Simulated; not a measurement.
# AlNH4 (triplet): one geometry, many settings at distance Al1–H4 along a hydrogen transfer = 1.475 Å

Aim: run AlNH4 (triplet) at one geometry under a spread of methods and options, and see what each costs and gives.

The runs use an electronic-structure code, Gaussian basis; the settings change from run to run.

5 further runs of the same task are left out: 3 that didn't finish, 2 set aside as unsound or not needed.

### Step 1. What is computed

The geometry derives from fragments relaxed apart (PBE0/def2-TZVP) and kept rigid, so it is no stationary point. A hydrogen atom is moved between rigid fragments.

6 atoms, charge 0, spin multiplicity 3.

Atoms are counted from 1 here; the program's logs count them from 0.

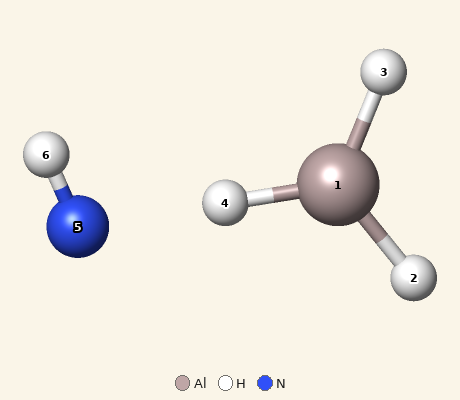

The geometry (aluminium light grey, hydrogen white, nitrogen blue); atoms are numbered from 1 in the order of the file.

### Step 2. CISD/6-31++G**

Contents of in.yaml:

```yaml
crystal:
  periodic: [false, false, false]
  atoms:
    - {symbol: Al, position_ang: [-1.140146, 0.022483, 0.000000]}
    - {symbol: H, position_ang: [-1.933070, 1.395868, 0.000000]}
    - {symbol: H, position_ang: [-1.933070, -1.350901, 0.000000]}
    - {symbol: H, position_ang: [0.334854, 0.022483, 0.000000]}
    - {symbol: N, position_ang: [2.267854, 0.022483, 0.000000]}
    - {symbol: H, position_ang: [2.536935, -0.981743, 0.000000]}
basis:
  gaussian: {orbitals: "6-31++G**", fitting: {mean_field: def2-universal-jkfit}}
magnetization: {spin_polarized: false, initial_magnetization: 2}
correlation: {active_space: {ras: {orbitals: [5, 2, 53], electrons: 12, max_holes: 2, max_particles: 2}, fixed_orbitals: true}}
```

On the command line:

```sh
dft run in.yaml --threads 1 --pin off --events-out ev --progress --plain --max-ram 2393MiB
```

The program printed:

```text
Functional definition: HF
  name "HF"
  cite "Fock, Z. Phys. 61, 126 (1930) doi:10.1007/BF01340294"
  parent pbe
  exchange = exact_x
  correlation = 0
277 factors; integrals over basis functions are off by at most 3.8e-1 eV
mean field evaluation 1: about -8121.6598 eV, gradient 1.6e1 eV
mean field evaluation 2: about -8123.7083 eV, gradient 9.5e0 eV
mean field evaluation 4: about -8124.2118 eV, gradient 9.4e-1 eV
mean field evaluation 8: about -8124.2197 eV, gradient 1.2e-6 eV
mean field evaluation 16: about -8120.5644 eV, gradient 1.5e-4 eV
mean field -8124.21970671 eV, -298.5595674277 hartree, gradient 1.2e-6 eV, S^2 2.000000; 3 other end points of the search recorded, 0 dependent functions left out
reference -8124.21970671 eV, -298.5595674277 hartree; 13, 11 occupied and 53, 55 virtual orbitals, 277 factors
state -8130.09833747 eV, -298.7756031233 hartree
Total energy: -8130.09833747 eV, -298.7756031233 hartree
```

Run time: 14 s. Hardware: 1 thread of Arm Neoverse V1, shared host.

From the report: 322,048 determinants.

### Step 3. CCSD on ROHF/def2-SVP

Edit in.yaml of step 2 so:

```diff
@@ -10,4 +10,4 @@
 basis:
-  gaussian: {orbitals: "6-31++G**", fitting: {mean_field: def2-universal-jkfit}}
+  gaussian: {orbitals: def2-SVP}
 magnetization: {spin_polarized: false, initial_magnetization: 2}
-correlation: {active_space: {ras: {orbitals: [5, 2, 53], electrons: 12, max_holes: 2, max_particles: 2}, fixed_orbitals: true}}
+correlation: {method: ccsd, electrons: valence, diis_vectors: 12}
```

Same command.

The program printed:

```text
Functional definition: HF
  name "HF"
  cite "Fock, Z. Phys. 61, 126 (1930) doi:10.1007/BF01340294"
  parent pbe
  exchange = exact_x
  correlation = 0
508 factors; integrals over basis functions are off by at most 1.1e-3 eV
mean field evaluation 1: about -8118.8431 eV, gradient 1.5e1 eV
mean field evaluation 2: about -8118.8460 eV, gradient 1.5e1 eV
mean field evaluation 4: about -8121.0490 eV, gradient 2.2e0 eV
mean field evaluation 8: about -8121.0846 eV, gradient 9.7e-2 eV
mean field evaluation 16: about -8121.0765 eV, gradient 6.8e-1 eV
mean field evaluation 32: about -8119.3242 eV, gradient 4.8e0 eV
mean field evaluation 64: about -8108.9644 eV, gradient 8.2e-1 eV
mean field -8121.08476987 eV, -298.4443606238 hartree, gradient 2.9e-6 eV, S^2 2.000000; 3 other end points of the search recorded, 0 dependent functions left out
mean field evaluation 96: about -8121.2792 eV, gradient 1.1e0 eV
6 core orbitals not correlated: weight in the atoms' cores, before any rotation towards them, 1.000 or more for the frozen orbitals, at most 0.000 for the correlated occupied ones
reference -8121.08476987 eV, -298.4443606238 hartree; 7, 5 occupied and 39, 41 virtual orbitals, 508 factors
second order -5.08308149 eV of doubles, -0.12531064 eV of singles
cycle   1  -6.05114652 eV  change   -8.4e-1 eV  update   6.1e-2
cycle   2  -6.33474103 eV  change   -2.8e-1 eV  update   2.1e-2
cycle   3  -6.34872909 eV  change   -1.4e-2 eV  update   7.0e-3
cycle   4  -6.34775478 eV  change    9.7e-4 eV  update   3.1e-3
cycle   5  -6.34839096 eV  change   -6.4e-4 eV  update   1.3e-3
cycle   6  -6.34849709 eV  change   -1.1e-4 eV  update   5.1e-4
cycle   7  -6.34858230 eV  change   -8.5e-5 eV  update   2.1e-4
cycle   8  -6.34866303 eV  change   -8.1e-5 eV  update   7.8e-5
cycle   9  -6.34865561 eV  change    7.4e-6 eV  update   3.0e-5
cycle  10  -6.34864119 eV  change    1.4e-5 eV  update   1.3e-5
Total energy: -8127.43341106 eV, -298.6776688843 hartree
```

Run time: 1.5 s. Hardware: 1 thread of Arm Neoverse V1, shared host.

From the report: correlation -6.3486 eV; T1 0.017; largest double amplitude 0.03.

### Step 4. CASSCF(2,9)/6-31G*

Edit in.yaml of step 3 so:

```diff
@@ -10,4 +10,5 @@
 basis:
-  gaussian: {orbitals: def2-SVP}
+  gaussian: {orbitals: "6-31G*"}
 magnetization: {spin_polarized: false, initial_magnetization: 2}
-correlation: {method: ccsd, electrons: valence, diis_vectors: 12}
+correlation: {active_space: {window: {electrons: 2, orbitals: 9}, states: [{multiplicity: 3, weights: [0.5, 1, 0.5, 1]}]}}
+output: {forces: true}
```

The command is unchanged.

The program printed:

```text
Functional definition: HF
  name "HF"
  cite "Fock, Z. Phys. 61, 126 (1930) doi:10.1007/BF01340294"
  parent pbe
  exchange = exact_x
  correlation = 0
752 factors; integrals over basis functions are off by at most 1.8e-7 eV
mean field evaluation 1: about -8121.8205 eV, gradient 1.4e1 eV
mean field evaluation 2: about -8121.8442 eV, gradient 1.5e1 eV
mean field evaluation 4: about -8123.9208 eV, gradient 2.3e0 eV
mean field evaluation 8: about -8123.9520 eV, gradient 3.5e-1 eV
mean field evaluation 16: about -8115.3290 eV, gradient 1.0e1 eV
mean field -8123.95416794 eV, -298.5498090579 hartree, gradient 8.8e-6 eV, S^2 2.000000; 3 other end points of the search recorded, 0 dependent functions left out
reference -8123.95416794 eV, -298.5498090579 hartree; 13, 11 occupied and 29, 31 virtual orbitals, 752 factors
state -8122.78926269 eV, -298.5069995794 hartree
state -8116.88363732 eV, -298.2899718502 hartree
state -8115.15762221 eV, -298.2265419648 hartree
state -8114.63429987 eV, -298.2073102234 hartree
the calculation of the forces begins
Total energy: -8116.83045988 eV, -298.2880176152 hartree
Atom 0 at    -1.140146     0.022483     0.000000 Å, force    -3.049058    -0.325699     0.000000 eV/Å
Atom 1 at    -1.933070     1.395868     0.000000 Å, force     0.322479     0.143516     0.000000 eV/Å
Atom 2 at    -1.933070    -1.350901     0.000000 Å, force     0.280263    -0.070888    -0.000000 eV/Å
Atom 3 at     0.334854     0.022483     0.000000 Å, force     4.257220    -0.137811     0.000000 eV/Å
Atom 4 at     2.267854     0.022483     0.000000 Å, force    -1.152224     1.698384    -0.000000 eV/Å
Atom 5 at     2.536935    -0.981743     0.000000 Å, force    -0.658680    -1.307502     0.000000 eV/Å
Dipole moment:     1.215435    -0.101116     0.000000 e Å
```

Run time: 4.7 s. Hardware: 1 thread of Arm Neoverse V1, shared host.

From the report: 81 determinants; active occupations (of the averaged states) 0.83, 0.50, 0.33, 0.33, 0.00, 0.00, 0.00, 0.00, 0.00.

### Step 5. BCCD(T) on UHF/cc-pVDZ

Edit in.yaml of step 4 so:

```diff
@@ -10,5 +10,6 @@
 basis:
-  gaussian: {orbitals: "6-31G*"}
-magnetization: {spin_polarized: false, initial_magnetization: 2}
-correlation: {active_space: {window: {electrons: 2, orbitals: 9}, states: [{multiplicity: 3, weights: [0.5, 1, 0.5, 1]}]}}
+  gaussian: {orbitals: cc-pVDZ}
+magnetization: {spin_polarized: true, initial_magnetization: 2}
+hamiltonian: {pseudopotentials: {relativity: scalar}}
+correlation: {method: bccd_t, electrons: outside_noble_gas}
 output: {forces: true}
```

Same command.

The program printed:

```text
Functional definition: HF
  name "HF"
  cite "Fock, Z. Phys. 61, 126 (1930) doi:10.1007/BF01340294"
  parent pbe
  exchange = exact_x
  correlation = 0
490 factors; integrals over basis functions are off by at most 1.1e-3 eV
mean field evaluation 1: about -8134.4258 eV, gradient 1.2e1 eV
mean field evaluation 2: about -8134.4626 eV, gradient 1.2e1 eV
mean field evaluation 4: about -8136.2061 eV, gradient 1.9e0 eV
mean field evaluation 8: about -8136.2634 eV, gradient 3.2e-3 eV
mean field evaluation 16: about -8136.1496 eV, gradient 1.9e0 eV
mean field evaluation 32: about -8129.7743 eV, gradient 1.1e1 eV
mean field -8136.26344249 eV, -299.0021665541 hartree, gradient 2.6e-6 eV, S^2 2.015641; 1 other end points of the search recorded, 0 dependent functions left out
6 core orbitals not correlated: weight in the atoms' cores, before any rotation towards them, 1.000 or more for the frozen orbitals, at most 0.000 for the correlated occupied ones
reference -8136.26344249 eV, -299.0021665541 hartree; 7, 5 occupied and 39, 41 virtual orbitals, 490 factors
second order -5.04700723 eV of doubles, -0.00000000 eV of singles
cycle   1  -5.92669070 eV  change   -8.8e-1 eV  update   6.3e-2
cycle   2  -6.22525666 eV  change   -3.0e-1 eV  update   2.2e-2
cycle   3  -6.23657747 eV  change   -1.1e-2 eV  update   7.1e-3
cycle   4  -6.23460100 eV  change    2.0e-3 eV  update   3.0e-3
cycle   5  -6.23490889 eV  change   -3.1e-4 eV  update   1.4e-3
cycle   6  -6.23490244 eV  change    6.5e-6 eV  update   5.4e-4
cycle   7  -6.23499117 eV  change   -8.9e-5 eV  update   2.2e-4
cycle   8  -6.23507068 eV  change   -8.0e-5 eV  update   8.0e-5
cycle   9  -6.23505510 eV  change    1.6e-5 eV  update   3.6e-5
cycle  10  -6.23504091 eV  change    1.4e-5 eV  update   1.8e-5
cycle  11  -6.23503980 eV  change    1.1e-6 eV  update   9.8e-6
cycle  12  -6.23504167 eV  change   -1.9e-6 eV  update   5.0e-6
cycle  13  -6.23504213 eV  change   -4.6e-7 eV  update   2.7e-6
cycle  14  -6.23503980 eV  change    2.3e-6 eV  update   1.3e-6
perturbative correction -0.08954468 eV, -0.0032907065 hartree
the calculation of the forces begins
Total energy: -8142.58802697 eV, -299.2345907469 hartree
Relativity: scalar
Atom 0 at    -1.140146     0.022483     0.000000 Å, force    -1.939946     0.008012    -0.000000 eV/Å
Atom 1 at    -1.933070     1.395868     0.000000 Å, force    -0.074992     0.038872     0.000000 eV/Å
Atom 2 at    -1.933070    -1.350901     0.000000 Å, force    -0.093149    -0.059441     0.000000 eV/Å
Atom 3 at     0.334854     0.022483     0.000000 Å, force     1.330862    -0.074669     0.000000 eV/Å
Atom 4 at     2.267854     0.022483     0.000000 Å, force     0.772541     0.768079    -0.000000 eV/Å
Atom 5 at     2.536935    -0.981743     0.000000 Å, force     0.004684    -0.680853    -0.000000 eV/Å
Dipole moment:     0.128842    -0.267865    -0.000000 e Å
```

Wall time 8 s (1 thread of Arm Neoverse V1, shared host); peak memory 0.25 GiB.

From the report: ⟨S²⟩ of the determinant 2.016 (pure triplet: 2.00); correlation -6.3246 eV; largest double amplitude 0.03.

### Step 6. All runs side by side

```tsv
level	correlated	functions	energy (eV)	time
CISD/6-31++G**	outside noble gas	66	-8130.0983	14 s
CCSD on ROHF/def2-SVP	valence	52	-8127.4334	1.5 s
CASSCF(2,9)/6-31G* (mean of several states)		42	-8116.8305	4.7 s
BCCD(T) on UHF/cc-pVDZ (relativity set)	outside noble gas	52	-8142.5880	8 s
```

### Step 7. Summary of results

```
quantity                         value
    runs                             4
quickest  CCSD on ROHF/def2-SVP, 1.5 s
 slowest          CISD/6-31++G**, 14 s
```

What this shows: Total energies in different bases, with other cores or another treatment of relativity can't be set against each other. CISD/6-31++G** took 9 times as long as CCSD on ROHF/def2-SVP; the jobs differ in more than the method.
